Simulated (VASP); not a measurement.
# Electron bands of Bi₂Te₃, by element

Tellurobismuthite (Bi₂Te₃) (space group R3̄m, No. 166); a = 4.386 Å and c = 30.497 Å. Calculated in VASP with the PBE functional (4 × 4 × 4 k-points). The size of the dots shows how much of each state lies on each element, as shares of the weight projected on atoms.

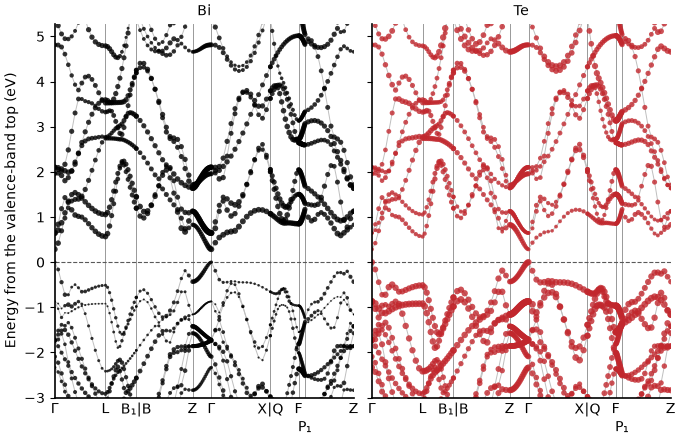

At the valence-band top, at Γ, 77 % of the weight lies on Te and 23 % on Bi. At the conduction-band bottom, at Γ, 67 % of the weight lies on Bi and 33 % on Te. Both band edges lie at Γ on this path. The gap is 0.29 eV and direct on this path, to within 0.01 eV. The run leaves out spin–orbit coupling, which for Bi and Te splits and shifts bands noticeably.

Run time: 7.3 min on 8 MPI ranks of AMD EPYC 7R43 (Zen 3), shared host (VASP, SCF and bands, PBE, Bi2Te3, 5 atoms, k-mesh 4×4×4, cutoff 400 eV).
